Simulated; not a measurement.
# The vacancy V_O (site 2) in Sc2Si2O7 (C2/m) at charge −1, part 2 of 2

One charge state (−1) of a vacancy in Sc2Si2O7 (C2/m), run in a cell of 88 host atoms with 1 O taken out.

Plane-wave PAW DFT, PBEsol; relaxation and single points of a defect supercell at fixed charge in a uniform background.

So far: Set-up; Relaxation, PBEsol.

### Step 2. Relaxation, PBEsol (continued)

Level of this step: plane-wave PAW DFT, PBEsol; relaxation of all atoms of a defect supercell at fixed charge in a uniform background.

Relaxation path:

| step | energy less that of the first step (eV) | largest force component (eV/Å) |
| --- | --- | --- |
| 1 | 0.0000 | 5.3989 |
| 2 | -4.5812 | 3.7314 |
| 3 | -7.3729 | 1.4766 |
| 4 | -7.5065 | 0.6812 |
| 5 | -7.5898 | 0.7488 |
| 6 | -7.6228 | 0.1588 |
| 7 | -7.6264 | 0.0428 |
| 8 | -7.6270 | 0.0058 |

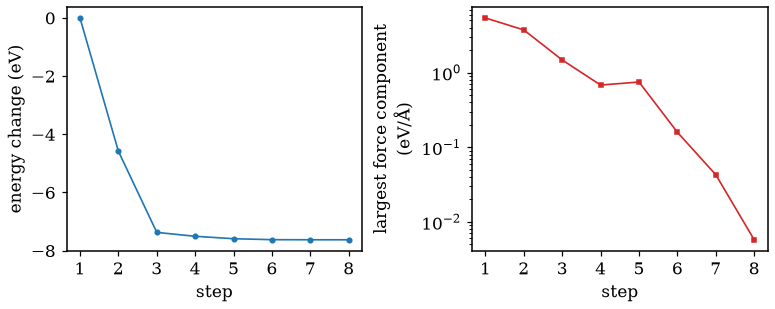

Energy and largest force along the relaxation.

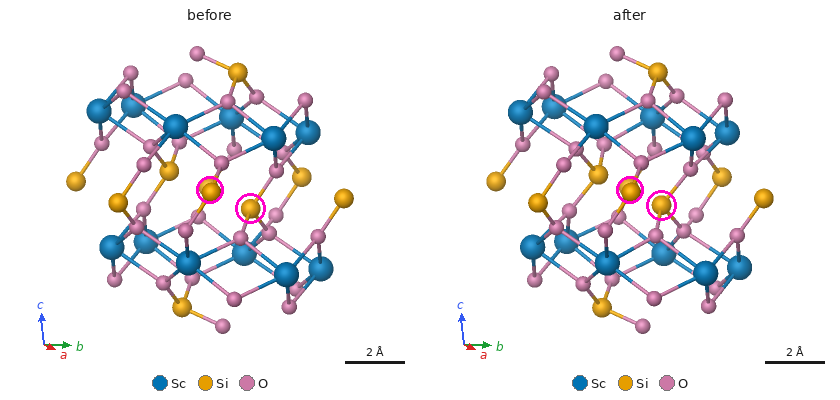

Before and after: the atoms that start within 5 Å of the centre. Si69, which moves most, is ringed if it is among them. A ring with no atom in it marks the empty centre.

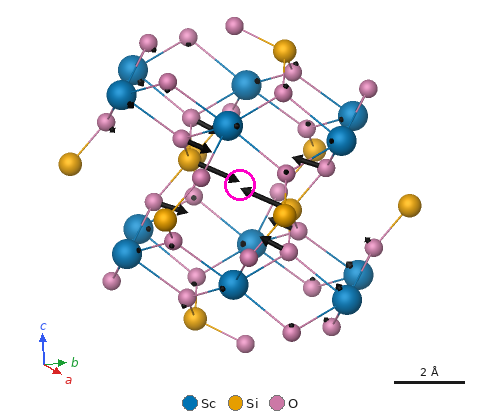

Displacements in the relaxation from the typed sites near the centre, exaggerated, the mean shift taken out; the longest in the cell stands for 0.36 Å. A ring marks the centre wherever it is empty.

The atoms that moved most (Å, from the sites as typed, ahead of the random displacement, the mean shift of all atoms taken out):

| atom | dx | dy | dz | length |
| --- | --- | --- | --- | --- |
| Si69 | -0.347 | 0.000 | 0.075 | 0.355 |
| Si4 | 0.347 | 0.000 | -0.075 | 0.355 |
| O10 | 0.225 | 0.000 | -0.023 | 0.226 |
| O76 | -0.224 | 0.000 | 0.023 | 0.225 |
| O72 | -0.197 | 0.030 | 0.051 | 0.206 |
| O5 | 0.197 | 0.030 | -0.051 | 0.206 |
| O73 | -0.197 | -0.030 | 0.051 | 0.206 |
| O8 | 0.197 | -0.030 | -0.052 | 0.206 |

The largest force component ends at 0.0058 eV/Å, within the tolerance of 0.02 eV/Å. The energy fell by 7.63 eV, counted from the randomly displaced start.

The atoms nearest to the centre after the run:

| atom | distance (Å) |
| --- | --- |
| Si4 | 1.262 |
| Si69 | 1.263 |
| O76 | 2.357 |
| O10 | 2.362 |
| O8 | 2.448 |
| O5 | 2.451 |
| O73 | 2.452 |
| O72 | 2.454 |

Among the atoms that came to bonding distance: Si69–Si4 2.52 Å (from 3.23).

### Step 3. Single point on the relaxed structure

This run also reports how far each state near the gap is spread, and the spin density at the nuclei.

Input file qm1_M1.point/input.yaml:

```yaml
crystal:
  checkpoint: "../qm1_M1.relax.run"
  host: checkpoint
total_charge: -1
basis:
  ecutwfc: 420
  xc_grid: 2
hamiltonian:
  xc: pbesol
kpoints:
  mp_grid: { grid: [1, 1, 1], shift: [0.25, 0.25, 0.25] }
magnetization:
  spin_polarized: true
  initial_magnetization: 1
  spin_locking: { lock_magnetization: hard }
scf:
  occupations: { method: fixed }
  max_iter: 80
output:
  forces: true
  eigenvalues: true
  charged_corrections:
    epsilon: [[3.73, 0.0, 0.05], [0.0, 3.63, 0.0], [0.05, 0.0, 3.43]]
    static_epsilon: [[12.14, 0.0, -0.56], [0.0, 10.01, 0.0], [-0.56, 0.0, 9.26]]
    defect_position: [0.5, 0.5, 0.25]
  eigenstates: { localisation: true }
  populations: true
  efg: {}
checkpoint:
  read: "../qm1_M1.relax.run"
  write: "../qm1_M1.point.run"
  compress: false
  write_wavefunctions: false
  write_every: 100000
```

Command:

```
$ dft run input.yaml --threads 4 --pin off --max-ram 6594MiB --backend cpu --events-out ev --progress --plain --runs-dir out
```

Numbers of over 12 decimals in the logs are rounded to 6 here.

The log of the run:

```text
[...]
crystal.checkpoint: the structure is that of <dir>, a `relax` run, at its step 8: its result, under pbesol at a charge of -1 e; 87 atoms read, 0 with a starting moment; crystal.structure_sha256 for this input is
[...]
Crystal: 87 atoms, lattice volume = 1007.894 Å³
Basis set: ecut = 420 eV, 19713 PW (Γ), exchange–correlation on 144×144×128 points (8 copies of the dense FFT grid, shifted against one another)
Bands: 373, of which v1, the nominal top of the filled ones, is band 286 counted from 1 (285 counted from 0)
Symmetry: 1 space group operations
[...]
k-points: 1
[...]
Stability of the state it starts from, as read at its close in the collinear treatment: not read negative (Ritz values of 1 − χ₀K, real part plus size of imaginary part, from 1.1 to 1.3, by its mixing steps under no symmetry); [...]
Starting moments: Σ|m| = 1 μB on 87 of 87 sites; this step starts from the density that it was given
[...]
SCF iter   1: F=—  HF=-74701.270720 eV  |F-HF|=—  |Δ(HF+E_count)|=         —  Δρ=6.09e-7 (↑6.09e-7 ↓5.79e-7)  dr2=1.79e-8  dr2_m=7.37e-11  M=1.000 μB ∫|m|=1.117 μB  β_m=0.30  ethr=9.94e-12  ⟨swp⟩=3.5  Hψ=1801  notcnv=0
[...]
SCF iter   2: F=-74701.270720 eV  HF=-74701.270720 eV  |F-HF|=5.18e-9  |Δ(HF+E_count)|=   3.06e-9  Δρ=4.50e-7 (↑4.50e-7 ↓4.48e-7)  dr2=1.13e-8  dr2_m=1.22e-11  M=1.000 μB ∫|m|=1.117 μB  ethr=3.14e-12  ⟨swp⟩=2.0  Hψ=1073  notcnv=0
SCF 1 converged in 2 iterations: F = -74701.270720 eV  dr2 = 1.13e-8
[...]
SCF converged after 2 iterations
[...]
Magnetization: 1.0000 μB (286.0000 up, 285.0000 down)
Absolute magnetization: 1.1146 μB (∫|ρ↑−ρ↓|, with the PAW one-centre terms)
[...]
Per-site moments (μB) at R_I (Å): [(0.036579, 0.856897), (0.036648, 0.856933), (0.000470222, 0.668028), [... 84 left out ...]
Free energy (F): -74701.270720 eV
[...]
Internal energy: -74701.270720 eV  (E = F + TS)
E sigma→0 (E₀):  -74701.270720 eV
Fermi energy:    10.652488 (↑ 10.652488, ↓ 6.804259) eV
[...]
--- Forces (eV/Å), atoms counted from 1 ---
  atom   1  Sc    -0.00207709    -0.00082449     0.00159936
  atom   2  Sc    -0.00093561     0.00158837     0.00187874
  [... 1 atom left out ...]
  atom   4  Si     0.00092496    -0.00031075     0.00576000
  atom   5  O      0.00097515     0.00397381    -0.00149479
  [... 2 atoms left out ...]
  atom   8  O      0.00149007    -0.00552849    -0.00205619
  [... 1 atom left out ...]
  atom  10  O     -0.00203052    -0.00065742     0.00152995
  [... 16 atoms left out ...]
  atom  27  O      0.00161270     0.00098803    -0.00037915
  atom  28  O      0.00001434     0.00187855    -0.00022667
  [... 40 atoms left out ...]
  atom  69  Si     0.00058900     0.00066359    -0.00500684
  [... 2 atoms left out ...]
  atom  72  O     -0.00120357     0.00329435     0.00173624
  atom  73  O     -0.00091027    -0.00411060     0.00229499
  [... 2 atoms left out ...]
  atom  76  O     -0.00003726    -0.00014399    -0.00215280
  [... 11 atoms left out ...]
  max |Σ_I F_I| component: 2.62e-5 eV/Å
--- PAW observables at the nuclei: V_zz in 10²¹ V/m², potentials from the cell's mean, atoms counted from 1 ---
  [... 6 lines on atoms farther from the defect left out ...]
  atom   4  Si V_zz =    -1.229687   η = 0.3927   by run symmetry: allowed
            electrostatic potential = -1358.793146 V   contact ρ = 12756.413993 e/Å³   contact ρ_s (e/Å³): all electrons +0.116965, valence +0.116469
  atom   5  O  V_zz =    +5.245290   η = 0.3743   by run symmetry: allowed
[...]
atom   8  O  V_zz =    +5.245629   η = 0.3744   by run symmetry: allowed
[...]
atom  10  O  V_zz =    +5.579807   η = 0.5890   by run symmetry: allowed
[...]
atom  27  O  V_zz =    +4.851435   η = 0.2870   by run symmetry: allowed
[...]
atom  28  O  V_zz =    +4.852187   η = 0.2877   by run symmetry: allowed
[...]
atom  69  Si V_zz =    -1.233204   η = 0.3915   by run symmetry: allowed
[...]
atom  72  O  V_zz =    +5.245226   η = 0.3746   by run symmetry: allowed
[...]
atom  73  O  V_zz =    +5.245355   η = 0.3743   by run symmetry: allowed
[...]
atom  76  O  V_zz =    +5.580502   η = 0.5891   by run symmetry: allowed
[...]
F Makov-Payne    = n/a  (the rows are of the electrons' constant alone; dft place-levels tells what screens the charge)
[...]
--- Band table (eV) ---
[...]
--- Löwdin populations: 87 sites ---
  site symbol       q [e]    m [muB]
     0     Sc      9.7494     0.0627
     1     Sc      9.7494     0.0628
  [... 1 atom left out ...]
     3     Si      2.7761     0.0043
     4      O      6.7587    -0.0011
  [... 2 atoms left out ...]
     7      O      6.7587    -0.0011
  [... 1 atom left out ...]
     9      O      6.7459    -0.0003
  [... 16 atoms left out ...]
    26      O      6.7578    -0.0008
    27      O      6.7578    -0.0008
  [... 40 atoms left out ...]
    68     Si      2.7761     0.0043
  [... 2 atoms left out ...]
    71      O      6.7587    -0.0011
    72      O      6.7587    -0.0011
  [... 2 atoms left out ...]
    75      O      6.7458    -0.0003
  [... 11 atoms left out ...]
  spilling = 0.007977 (of n_electrons = 571.000000)
```

Run time: 48 s. Hardware: 4 threads of Arm Neoverse V2, shared host; peak memory 3.5 GiB; 3.1 min of CPU time.

From eigenstates.tsv, first k-point; energies on the run's zero. The participation number counts the atoms that a state is spread over, of 87; bands count from 0.

| spin | band | energy (eV) | occupation | participation | largest share on | share |
| --- | --- | --- | --- | --- | --- | --- |
| down | 279 | 5.878 | 1.00 | 11.0 | O86 | 0.15 |
| down | 280 | 5.885 | 1.00 | 28.8 | O8 | 0.07 |
| down | 281 | 5.923 | 1.00 | 12.9 | O33 | 0.13 |
| down | 282 | 5.940 | 1.00 | 10.7 | O43 | 0.14 |
| down | 283 | 5.995 | 1.00 | 29.5 | O43 | 0.06 |
| down | 284 | 6.804 | 1.00 | 9.4 | Si4 | 0.18 |
| down | 285 | 10.774 | 0.00 | 26.8 | Sc12 | 0.05 |
| down | 286 | 10.912 | 0.00 | 19.0 | Sc12 | 0.10 |
| down | 287 | 10.945 | 0.00 | 17.2 | Sc2 | 0.11 |
| down | 288 | 10.981 | 0.00 | 20.0 | Sc34 | 0.08 |
| down | 289 | 11.104 | 0.00 | 19.2 | Sc13 | 0.10 |
| up | 280 | 5.883 | 1.00 | 28.9 | O8 | 0.07 |
| up | 281 | 5.922 | 1.00 | 12.9 | O33 | 0.13 |
| up | 282 | 5.940 | 1.00 | 10.7 | O43 | 0.14 |
| up | 283 | 5.994 | 1.00 | 29.5 | O43 | 0.06 |
| up | 284 | 6.801 | 1.00 | 9.4 | Si4 | 0.18 |
| up | 285 | 10.652 | 1.00 | 25.3 | Sc67 | 0.06 |
| up | 286 | 10.781 | 0.00 | 13.4 | Sc13 | 0.13 |
| up | 287 | 10.840 | 0.00 | 15.3 | Sc2 | 0.12 |
| up | 288 | 10.886 | 0.00 | 18.9 | Sc34 | 0.09 |
| up | 289 | 10.987 | 0.00 | 17.7 | Sc13 | 0.10 |
| up | 290 | 11.048 | 0.00 | 20.3 | Sc46 | 0.09 |

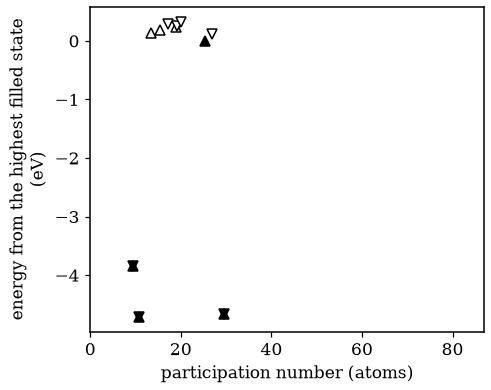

States next to the filling edge at the first k-point: energy against spread. Filled marks are occupied, open marks empty; triangles up and down are the spins.

Under PBEsol at one point at (¼, ¼, ¼), the highest filled state is spin up, spread over 25 of 87 atoms, and the lowest empty one, 0.12 eV above it, is spin down, spread over 27 of 87 atoms.

Löwdin populations of the atoms near the centre, and their excess over far atoms of the same element, which can also hold differences between inequivalent host sites (the log counts sites from 0):

| atom | distance from the centre (Å) | electrons | excess |
| --- | --- | --- | --- |
| Si4 | 1.26 | 2.776 | 0.413 |
| Si69 | 1.26 | 2.776 | 0.413 |
| O76 | 2.36 | 6.746 | -0.021 |
| O10 | 2.36 | 6.746 | -0.021 |
| O8 | 2.45 | 6.759 | -0.008 |
| O5 | 2.45 | 6.759 | -0.008 |
| O73 | 2.45 | 6.759 | -0.008 |
| O72 | 2.45 | 6.759 | -0.008 |

The largest moments in the atoms' spheres: Sc68 0.05, Sc67 0.05, Sc13 0.05, Sc12 0.05, Sc34 0.04, Sc57 0.04 μB.

Isotropic hyperfine couplings from the contact spin densities (Fermi contact term with core polarisation, no dipolar part), the largest:

| atom | isotope | distance from the centre (Å) | contact spin density (e/Å³) | A (MHz) |
| --- | --- | --- | --- | --- |
| Si69 | 29Si | 1.26 | 0.117 | -15.4 |
| Si4 | 29Si | 1.26 | 0.117 | -15.4 |
| Si79 | 29Si | 4.20 | 0.0662 | -8.7 |
| Si15 | 29Si | 4.20 | 0.0661 | -8.7 |
| Sc2 | 45Sc | 3.89 | -0.0477 | -7.7 |
| Sc78 | 45Sc | 3.88 | -0.0476 | -7.7 |
| Sc77 | 45Sc | 3.88 | -0.0476 | -7.7 |
| Sc1 | 45Sc | 3.88 | -0.0476 | -7.7 |
| Sc34 | 45Sc | 6.32 | -0.0452 | -7.3 |
| Sc23 | 45Sc | 6.33 | -0.0451 | -7.3 |

From the caveats of place-levels on the PBEsol run of this state at one point at (¼, ¼, ¼), each cut to its opening words:

- charge −1 (1 μB): how wide its charge is, is not read beside other atoms or cores, and a band state would take no correction
- charge −1 (1 μB): a band-filling correction moves a carrier to the host's band edge, which changes its energy by -0.280 eV
- charge −1 (1 μB): its alignment with the host at atomic sites is doubtful: the mean over the far sites moves by -0.0525 eV from their farther parts to their nearer, more than [...]
- charge −1 (1 μB): its displacements don't fall off away from the defect: farther atoms stand 0.021 Å off the host's places

### Step 4. Outcome

* charge: −1
* total moment: 1.00 μB, locked in the input
* energy gained in the first finished relaxation of this state as set up: 7.63 eV, from the randomly displaced start
* largest displacement from the ideal sites: 0.36 Å
* atoms nearest to the centre: Si 1.26, Si 1.26, O 2.36, O 2.36, O 2.45, O 2.45, O 2.45, O 2.45 Å
* highest filled state at the first k-point: spin up, spread over 25 of 87 atoms
* lowest empty state at the first k-point: 0.12 eV above it, spin down, spread over 27 of 87 atoms

**Reading.** At charge −1 the cell relaxes by 7.63 eV from its start (a figure that depends in part on that start) in its first finished relaxation; after the last one (PBEsol) atoms stand up to 0.36 Å from the ideal sites; at the first k-point the highest filled state is spread over 25 of 87 atoms and the lowest empty one lies 0.12 eV above it. place-levels (PBEsol) holds charge −1 at 1 μB, and puts (0/−1) at 4.43 eV (with band filling) above the valence top, with a gap of 4.43 eV. The energy fell by 7.627 eV from the randomly displaced start; against the sites as typed, Si69 ends farthest off, by 0.36 Å, once the mean shift is taken out. Under PBEsol at one point at (¼, ¼, ¼), the place-levels run that reads this state adds a band-filling term of -0.28 eV, which it does where it finds carriers beyond a band edge of the host. Under PBEsol the spin or a carrier reads as spread out; as far as it is, those hyperfine couplings shrink as the cell grows and aren't those of a centre alone. Keep in mind: one k-point off the zone centre stands for the whole zone; PBEsol makes the gap too small and tends to spread out bound carriers.

[Logs are printed without paths, hosts, clocks, repeated set-up lines and the standing remarks that a program may print on its own settings, such as how far it seeks lower states.]

[Hosts, paths, dates, database ids (printed as entryN), source tags and the programs' standing remarks are cut or masked in the printed files.]

[A defect's name tells the site on which it was built; relaxed atoms can leave that site.]

[For some hosts the program warned that the k-mesh of the response run may be too coarse for force constants and the static dielectric constant; such warnings are not shown here.]
